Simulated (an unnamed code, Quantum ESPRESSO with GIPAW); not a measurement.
**Solid-state NMR of AlPO4 (Berlinite) by GIPAW**

Wanted: NMR shieldings for each site of AlPO4 (Berlinite).

**The experiment to be reproduced.** 31P isotropic shift -24 ppm, in “Formation of Geopolymers Using Sodium Silicate Solution and Aluminum Orthophosphate” (2020; PMC7560488). Shifts are on the scales named with the reference lines below. The 27Al shift is 45 ppm against aqueous Al3+, in “On the use of atomistic simulations to aid bulk metallic glasses structural elucidation with solid-state NMR” (2017; PMC5571217), quoting earlier work.

Method: DFT, PBEsol, plane-wave PAW (pslibrary 1.0.0 recipes), scalar-relativistic, GIPAW; a patched development version of the program, in Quantum ESPRESSO with GIPAW 8.0dev (patched build).

## (1) The structure

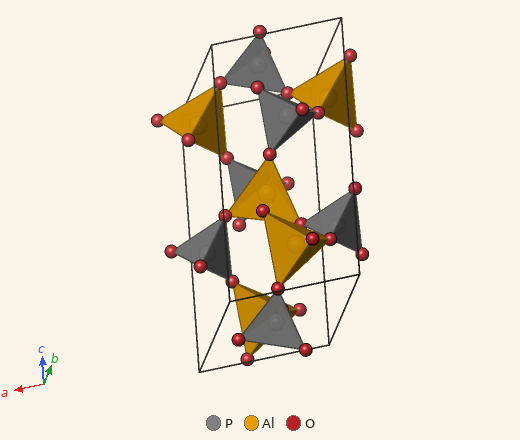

The cell as given, from a free direction (phosphorus grey, aluminium orange, oxygen red). Some periodic images of atoms are drawn too.

The cell is an entry of the Crystallography Open Database.

## (2) Self-consistent run

The shielding is a linear response of the occupied states, which this run provides. It is converged far beyond what an energy needs, since the response uses the wavefunctions themselves. No empty states are asked for: the response is solved without them. The mesh has a spacing of 0.37 Å⁻¹ at most. The PAW files were made with ld1.x from the pslibrary 1.0.0 recipes, with GIPAW reconstruction switched on.

Input file run_scf.py:

```python
from ase import Atoms
from ase.calculators.espresso import Espresso, EspressoProfile

atoms = Atoms(
    ['P', 'P', 'P', 'Al', 'Al', 'Al', 'O', 'O', 'O', 'O', 'O', 'O', 'O', 'O', 'O', 'O', 'O', 'O'],
    cell=[
        [4.94380000, 0.00000000, 0.00000000],
        [-2.47190000, 4.28145639, 0.00000000],
        [0.00000000, 0.00000000, 10.94980000],
    ],
    scaled_positions=[
        [0.53310000, 0.53310000, 0.00000000],
        [0.00000000, 0.46690000, 0.33333333],
        [0.46690000, 0.00000000, 0.66666667],
        [0.53354000, 0.53354000, 0.50000000],
        [0.00000000, 0.46646000, 0.83333333],
        [0.46646000, 0.00000000, 0.16666667],
        [0.15808000, 0.74259000, 0.71714983],
        [0.84192000, 0.58451000, 0.94951683],
        [0.58451000, 0.84192000, 0.05048317],
        [0.74259000, 0.15808000, 0.28285017],
        [0.25741000, 0.41549000, 0.38381650],
        [0.41549000, 0.25741000, 0.61618350],
        [0.12450000, 0.70813000, 0.23078983],
        [0.87550000, 0.58363000, 0.43587683],
        [0.58363000, 0.87550000, 0.56412317],
        [0.70813000, 0.12450000, 0.76921017],
        [0.29187000, 0.41637000, 0.89745650],
        [0.41637000, 0.29187000, 0.10254350],
    ],
    pbc=True,
)
atoms.calc = Espresso(
    profile=EspressoProfile(command='mpirun -np 8 pw.x -nk 8', pseudo_dir='./'),
    pseudopotentials={
        'P': 'P.pbesol-n-kjpaw_psl.1.0.0-gipaw.UPF',
        'Al': 'Al.pbesol-n-kjpaw_psl.1.0.0-gipaw.UPF',
        'O': 'O.pbesol-n-kjpaw_psl.1.0.0-gipaw.UPF',
    },
    input_data={
        'control': {'calculation': 'scf', 'prefix': 'x', 'outdir': './tmp/'},
        'system': {'ecutwfc': 55, 'ecutrho': 330, 'nbnd': 48},
        'electrons': {'conv_thr': 1.0e-10, 'mixing_beta': 0.7, 'electron_maxstep': 100},
    },
    kpts=(4, 4, 2),
    koffset=(0, 0, 0),
)
print('energy', atoms.get_potential_energy(), 'eV')
```

ASE writes espresso.pwi from it and starts pw.x, whose log goes to espresso.pwo.

Started as:

```
$ python run_scf.py
```

What it wrote:

```text
Warning: card &CELL ignored
Warning: card &FCP ignored
Warning: card &RISM ignored

     using ibrav=0 with symmetry is DISCOURAGED, use correct ibrav instead

     bravais-lattice index     =            0
     lattice parameter (alat)  =       9.3424  a.u.
     unit-cell volume          =    1564.0665 (a.u.)^3
     number of atoms/cell      =           18
     number of atomic types    =            3
     number of electrons       =        96.00
     number of Kohn-Sham states=           48
     kinetic-energy cutoff     =      55.0000  Ry
     charge density cutoff     =     330.0000  Ry
     scf convergence threshold =      1.0E-10
     mixing beta               =       0.7000
     number of iterations used =            8  plain     mixing
     Exchange-correlation= SLA-PW-PSX-PSC
                           (   1   4  10   8   0   0   0)
[...]
P                 5.00    30.97376     P ( 1.00)
     Al                3.00    26.98154     Al( 1.00)
     O                 6.00    15.99900     O ( 1.00)

      6 Sym. Ops. (no inversion) found ( 4 have fractional translation)
[...]
number of k points=     8
[...]
Dense  grid:   158291 G-vectors     FFT dimensions: (  60,  60, 120)

     Smooth grid:    86005 G-vectors     FFT dimensions: (  45,  45, 108)

     Check: negative core charge=   -0.000003

     Initial potential from superposition of free atoms

     starting charge      95.9930, renormalised to      96.0000
     Starting wfcs are   72 randomized atomic wfcs

     Self-consistent Calculation

     iteration #  1     ecut=    55.00 Ry     beta= 0.70
     Davidson diagonalization with overlap
     ethr =  1.00E-02,  avg # of iterations =  2.0

     total energy              =    -770.08865682 Ry
     estimated scf accuracy    <       5.79245102 Ry

     iteration #  2     ecut=    55.00 Ry     beta= 0.70
     Davidson diagonalization with overlap
     ethr =  6.03E-03,  avg # of iterations =  7.1

     total energy              =    -773.79262311 Ry
     estimated scf accuracy    <       2.47813809 Ry

     iteration #  3     ecut=    55.00 Ry     beta= 0.70
     Davidson diagonalization with overlap
     ethr =  2.58E-03,  avg # of iterations =  2.2

     total energy              =    -773.70649515 Ry
     estimated scf accuracy    <       0.67612276 Ry

[...]
total energy              =    -774.29752612 Ry
[...]
iteration # 31     ecut=    55.00 Ry     beta= 0.70
     Davidson diagonalization with overlap
     ethr =  1.80E-12,  avg # of iterations =  1.8

     total energy              =    -774.29752612 Ry
     estimated scf accuracy    <          2.0E-09 Ry

     iteration # 32     ecut=    55.00 Ry     beta= 0.70
     Davidson diagonalization with overlap
     ethr =  1.80E-12,  avg # of iterations =  3.2

     End of self-consistent calculation
     [one-electron energies left out]

!    total energy              =    -774.29752612 Ry
     total all-electron energy =     -5305.280351 Ry
     estimated scf accuracy    <          9.8E-11 Ry

     The total energy is the sum of the following terms:
     one-electron contribution =    -223.93088156 Ry
     hartree contribution      =     164.93953523 Ry
     xc contribution           =    -111.60155507 Ry
     ewald contribution        =    -270.08320449 Ry
     one-center paw contrib.   =    -333.62142023 Ry

     convergence has been achieved in  32 iterations
[...]
JOB DONE.
```

The job ended after 82 s (8 MPI ranks of Arm Neoverse V2, shared host; peak memory 1.9 GiB; 11 min of CPU time).

It converged in 32 cycles to an estimated accuracy of 1e-10 Ry, on 8 irreducible k-points.

(Continued in part 2 of 2.)

[Banner, clock, file and message-heading lines were taken out of the pw.x and gipaw.x logs.]

[Logs are printed without paths, hosts, clocks, repeated set-up lines and the standing remarks that a program may print on its own settings, such as how far it seeks lower states.]

[Hosts, paths, dates, database ids (printed as entryN), source tags and the programs' standing remarks are cut or masked in the printed files.]

[Where no reference line passes its bar on scatter, no shift is given, so a measured shift of this compound may stand uncompared.]
